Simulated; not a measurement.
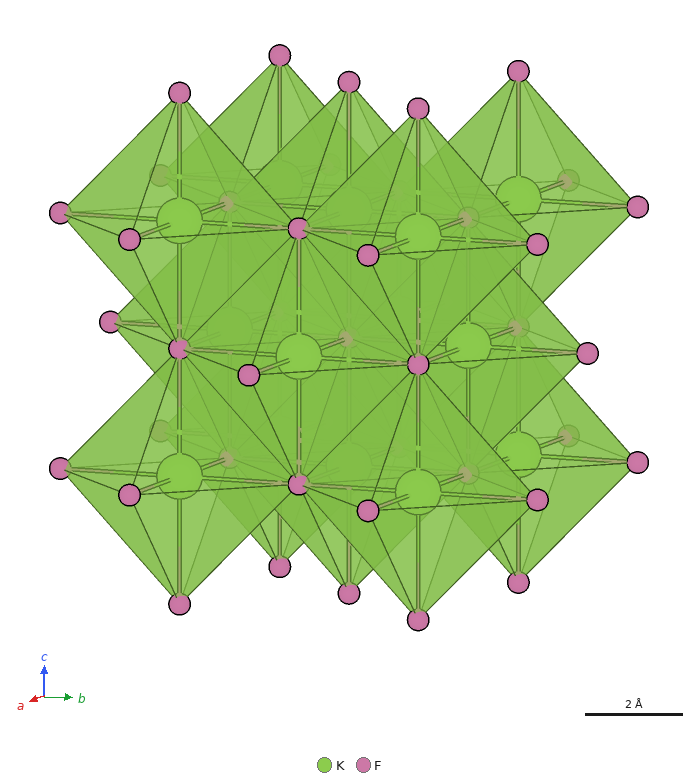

**Figure 1.** The structure (polyhedral view of the cell 4 times as large as that of the calculation, set on its symmetry axes, seen slightly off an axis; polyhedra are completed across the faces of the cell).

# KF: field-gradient calculation

System: KF (Fm-3m, 2 atoms in the cell).
Method: DFT, PBE, plane waves, PAW, no spin polarisation.

### Input file
```yaml
crystal:
  lattice:
    - [0.0, 2.67185, 2.67185]
    - [2.67185, 0.0, 2.67185]
    - [2.67185, 2.67185, 0.0]
  atoms:
    - { symbol: K, position: [0.0, 0.0, 0.0] }
    - { symbol: F, position: [0.5, 0.5, 0.5] }
kpoints:
  mp_grid: { grid: [6, 6, 6] }
scf:
  occupations: { method: fermi_dirac, width: 0.02 }
hamiltonian:
  xc: pbe
  pseudopotentials: { kind: paw, frozen_core: stored }
output:
  forces: true
  stress: true
  populations: true
  efg: { quadrupole_moments_barn: { K: 0.0603 } }
basis:
  ecutwfc: "25.7 Ry"
```

Command:
```bash
dft run input.yaml --threads 1 --pin off --max-ram 3072MiB --backend cpu --events-out ev --progress --plain --runs-dir out
```

### Output
```
Warning: basis.ecutwfc = 349.6663132609458 eV is below the records' recommended 420 eV, and the density's cutoff is lower with it unless basis.ecutrho_ratio is high enough to keep the records' density cutoff: compare with a run at a higher cutoff
Engine: dft, x86_64-unknown-linux-gnu
Pseudopotentials: kind: paw
Pseudopotential: K, paw, valence charge 9, recommended cutoff 420 eV (normal), K.paw
Pseudopotential: F, paw, valence charge 7, recommended cutoff 420 eV (normal), F.paw
Functional definition: PBE
  parameter kappa = 0.804
  parameter beta = 0.06672455060314922
  exchange = pbe_x(kappa = kappa, mu = beta*pi^2/3)
  correlation = pbe_c(beta = beta)
Crystal: 2 atoms, lattice volume = 38.148 Å³
Basis set: ecut = 349.6663132609458 eV, 537 PW (Γ), exchange–correlation on 48×48×48 points (8 copies of the dense FFT grid, shifted against one another)
Bands: 12, of which v1, the nominal top of the filled ones, is band 8 counted from 1 (7 counted from 0)
Symmetry: 48 space group operations
Space group: Fm-3m (ITA 225), of the structure as read, at distance tolerance 3.4e-5 Å
k-points: 16 of 216
Non-local potential: K, projectors of the file, l = 0: 3, l = 1: 2, l = 2: 2
Non-local potential: F, projectors of the file, l = 0: 2, l = 1: 2, l = 2: 1
PAW form: soft (Blöchl's): semilocal exchange-correlation on the pseudo side does not see the compensation charge
PAW one-centre angular grid: K, 110 points (default); XC on 64 Gauss nodes
PAW one-centre angular grid: F, 110 points (default); XC on 64 Gauss nodes
Initial density: superposition of atomic densities (neutral atoms: chi_scale 0, normalization atom), corrected by the library's trained network
Initial wavefunctions: pseudopotential atomic-orbital guess
Functional: x = pbe(κ = 0.804, μ = 0.2195149727645171), c = pbe(β = 0.06672455060314922)
SCF iter   1: F=—  HF=-2348.683853 eV  |F-HF|=—  |Δ(HF+E_count)|=         —  Δρ=5.30e-3  dr2=1.79e-3  ethr=1.77e-3  ⟨swp⟩=5.9  Hψ=1234  notcnv=0
preconditioner: auto → none  [insulator: Δε(μ)=6.153 eV  Ē_g=17.599 eV  σ=0.020 eV  W_gap=1.00  n_scr=14 (ndim 8)  ℏωp=22.5 eV  f_vac=0.129  D(μ)=0.00/eV (n_scr^D=0)  ε∞_Penn≈2.6]
SCF iter   2: F=—  HF=-2348.683907 eV  |F-HF|=—  |Δ(HF+E_count)|=   5.43e-5  Δρ=2.00e-3  dr2=3.40e-4  ethr=1.12e-5  ⟨swp⟩=2.0  Hψ=495  notcnv=0
SCF iter   3: F=—  HF=-2348.684210 eV  |F-HF|=—  |Δ(HF+E_count)|=   3.03e-4  Δρ=9.99e-4  dr2=7.06e-5  ethr=2.12e-6  ⟨swp⟩=2.0  Hψ=270  notcnv=0
SCF iter   4: F=—  HF=-2348.684242 eV  |F-HF|=—  |Δ(HF+E_count)|=   3.20e-5  Δρ=2.50e-4  dr2=1.31e-5  ethr=4.41e-7  ⟨swp⟩=2.0  Hψ=304  notcnv=0
iter 5 did not close the SCF: its close was put off for the readings that it lacked (scf_convergence_deferred on its scf_iter line)
SCF iter   5: F=-2348.684241 eV  HF=-2348.684240 eV  |F-HF|=1.04e-7  |Δ(HF+E_count)|=   1.50e-6  Δρ=2.30e-5  dr2=9.11e-8  ethr=8.19e-8  ⟨swp⟩=2.0  Hψ=238  notcnv=0
SCF iter   6: F=-2348.684241 eV  HF=-2348.684241 eV  |F-HF|=5.22e-8  |Δ(HF+E_count)|=   1.27e-7  Δρ=1.37e-5  dr2=6.46e-8  ethr=5.70e-10  ⟨swp⟩=2.0  Hψ=684  notcnv=0
SCF 1 converged in 6 iterations: F = -2348.684241 eV  dr2 = 6.46e-8
  greatest PAW one-centre occupation: 0.988 electrons in one spin orbital (limit 2), on the K atom at site 0 (counted from 0), in its partial waves of l = 0
```

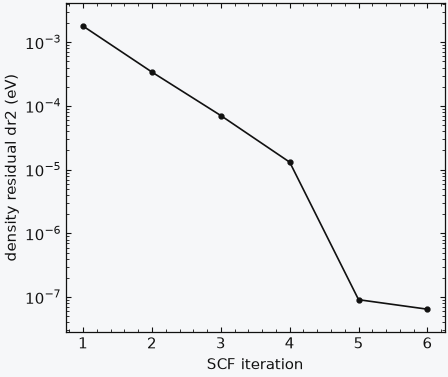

**Figure 2.** Convergence of the self-consistent field: density residual dr2 against the SCF iteration. The residual falls at every step.

```
SCF converged after 6 iterations
Free energy (F): -2348.684241 eV
Harris-Foulkes:  -2348.684241 eV  (|F-HF|=5.22e-8)
Internal energy: -2348.684241 eV  (E = F + TS)
E sigma→0 (E₀):  -2348.684241 eV
Fermi energy:    4.569223 eV
--- Per-component energies (eV) ---
  E_band       = -125.267277
  E_kinetic    = 464.064907
  E_local      = -1111.087287  (includes V_loc(G=0)·N_el)
  E_nonlocal   = 84.469352
  E_hartree    = 400.616481
  E_xc         = -216.906219
  E_vxc        = -269.652172  (∫ρ·V_xc dr)
  E_paw        = -981.783692  (= ΣΔE_a)
  E_vpaw       = -94.306213  (= ΣTr[D̂ρ^β])
  E_aug_tail   = 0.004157  (compensation charges beyond the density's cutoff)
  E_ewald      = -988.061939
  E_smearing   = -0.000000  (= −TS)
  E_closure    = -0.000000  (closes the sum)
  Σ components = -2348.684241   (vs F -2348.684241, Δ=0.00e0)
--- Forces (eV/Å), atoms counted from 1 ---
  atom   1  K     -0.00000000    -0.00000000    -0.00000000
  atom   2  F      0.00000000     0.00000000    -0.00000000
  max |Σ_I F_I| component: 3.23e-29 eV/Å
--- Stress (GPa, compression-positive) ---
        1.360078      -0.000000      -0.000000
        0.000000       1.360078       0.000000
        0.000000       0.000000       1.360078
  P = ⅓ Tr σ = 1.3601 GPa (13.601 kbar)
--- PAW observables at the nuclei: V_zz in 10²¹ V/m², potentials from the cell's mean, atoms counted from 1 ---
  atom   1  K  V_zz =    -0.000000   η = 0.0000   by run symmetry: forbidden   C_q = -0.0000 MHz
            electrostatic potential = -2064.213470 V   contact ρ = none
  atom   2  F  V_zz =    -0.000000   η = 0.0000   by run symmetry: forbidden
            electrostatic potential = -736.172231 V   contact ρ = none
--- Band table (eV; the first three rows and the last of 16) ---
  k-point 0: bands = ["-24.6652", "-17.2173", "-7.9151", "-7.9151", "-7.9151", "1.4639", "1.4639", "1.4639", "7.6384", "12.1372", "12.1372", "12.1372"]
  k-point 1: bands = ["-24.6418", "-17.2397", "-7.9850", "-7.9245", "-7.9245", "1.2231", "1.3662", "1.3662", "8.3799", "11.7582", "12.4899", "12.4899"]
  k-point 2: bands = ["-24.5945", "-17.2831", "-8.1224", "-7.9427", "-7.9427", "0.8398", "1.1932", "1.1932", "9.9320", "11.5476", "13.1926", "13.1926"]
  k-point 15: bands = ["-24.5477", "-17.2536", "-8.3868", "-8.2138", "-8.0339", "1.1403", "1.2697", "1.3402", "10.4136", "12.0802", "12.3984", "14.8969"]
--- Löwdin populations: 2 sites ---
  site symbol       q [e]
     0      K      8.1404
     1      F      7.7861
  spilling = 0.004593 (of n_electrons = 16.000000)
```

### File populations.tsv
```
# site	symbol	l	j	q
# orbitals = lowdin
# n_electrons = 16.000000
# spilling = 0.004593
0	K	0_3S	-	1.971864
0	K	0_4S	-	0.191308
0	K	1_3P	-	5.977258
1	F	0_2S	-	1.937760
1	F	1_2P	-	5.848314
```

### Key numbers

- outcome: converged
- space group (tolerance 0.01 Å): Fm-3m (225)
- electrons treated: 16
- free energy: −2348.6842 eV
- Fermi energy: 4.569 eV
- gap on the k-point mesh: 6.17 eV
- pressure: 1.36 GPa
- field gradient V_zz (10²¹ V/m²): zero at all sites
- largest force (length of the vector), held atoms and coordinates included: under 0.001 eV/Å
- hardware: 1 thread of Intel Xeon (Sapphire Rapids), 64 GiB of memory available, shared host
- wall time: 0.67 s
- peak memory: 0.3 GiB

### Notes

Settings chosen away from the usual ones: basis.ecutwfc = "25.7 Ry". These settings are looser than, or depart from, a standard set-up, so the numbers are not reference values for this system. The program warns: the cutoff is below the recommended one.
